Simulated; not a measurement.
# The band structure of Cu₂O

Cuprite (Cu₂O) (space group Pn3̄m, No. 224), with a = 4.260 Å. The bands below were computed with LDA (a plane-wave cutoff of 420 eV and 8 × 8 × 8 k-points). Dots are the computed points. Zero is the top of the valence band.

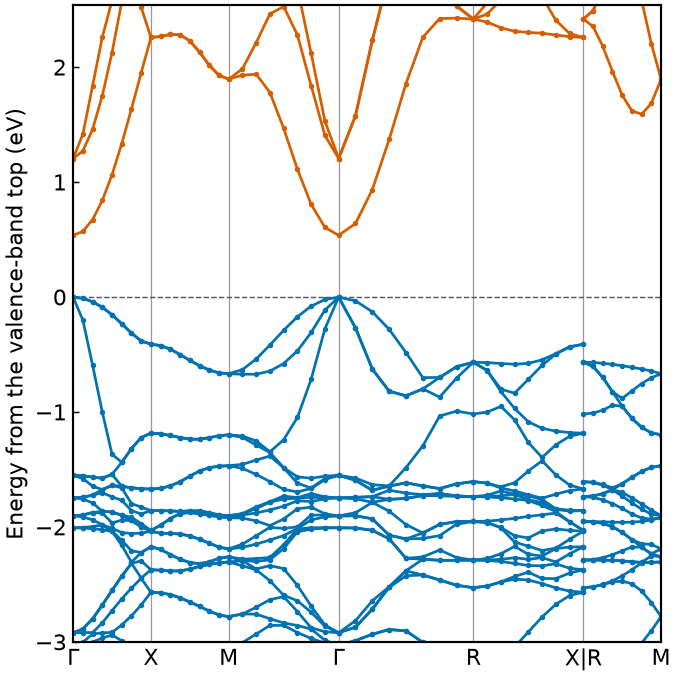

**Where on the path does the valence band peak?** At Γ.

**Where is the bottom of the conduction band?** At Γ.

**Is the gap on this path direct, and how large is it?** Direct, 0.54 eV.

Gaps from LDA tend to fall short of measured ones, often by a third or more.

What the underlying runs cost (LDA, Cu2O, 6 atoms, k-mesh 8×8×8, cutoff 420 eV), all on 4 threads of Arm Neoverse V2, shared host:

| run | dense mesh | wall time |
| --- | --- | --- |
| SCF | – | 2.2 s |
| SCF, dense-mesh levels and bands, from a saved state | 12×12×12 | 5.4 s |
